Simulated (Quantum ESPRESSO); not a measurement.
# Structure of CaC₂

CaC₂ (space group I4/mmm, No. 139); a = 3.759 Å and c = 6.276 Å. Cell and atoms were relaxed with LDA in Quantum ESPRESSO.

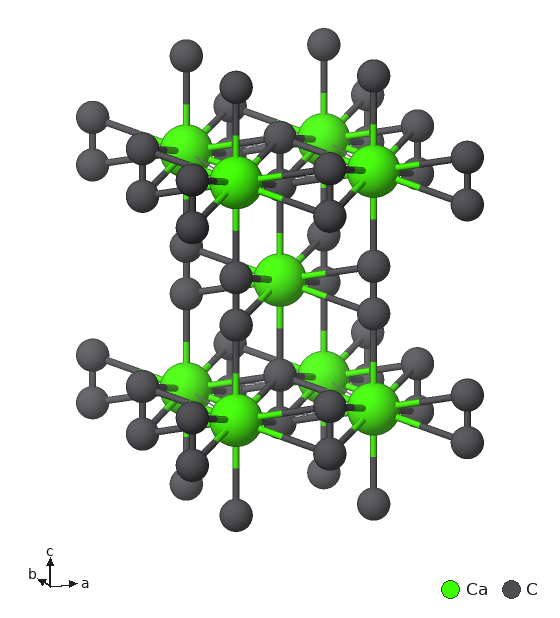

Atoms beyond the cell are drawn where they complete the neighbours of those inside.

Each Ca has ten C neighbours, two at 2.51 Å and eight at 2.73 Å. Each C is bound to one C and five Ca. The bonds link all atoms into one three-dimensional net.

With 2 formula units in a cell of 88.7 Å³ the density is 2.40 g/cm³. The run says nothing on whether this crystal structure is the stable one.

Cost of the run (Quantum ESPRESSO's pw.x, cell relaxation, LDA, CaC2, 3 atoms, k-mesh 8×8×8, cutoff 1115.7 eV): 1.9 min of wall time on 4 MPI ranks of Intel Xeon at 2.30GHz, shared host.

[This study's Quantum ESPRESSO runs used version 7.5.]
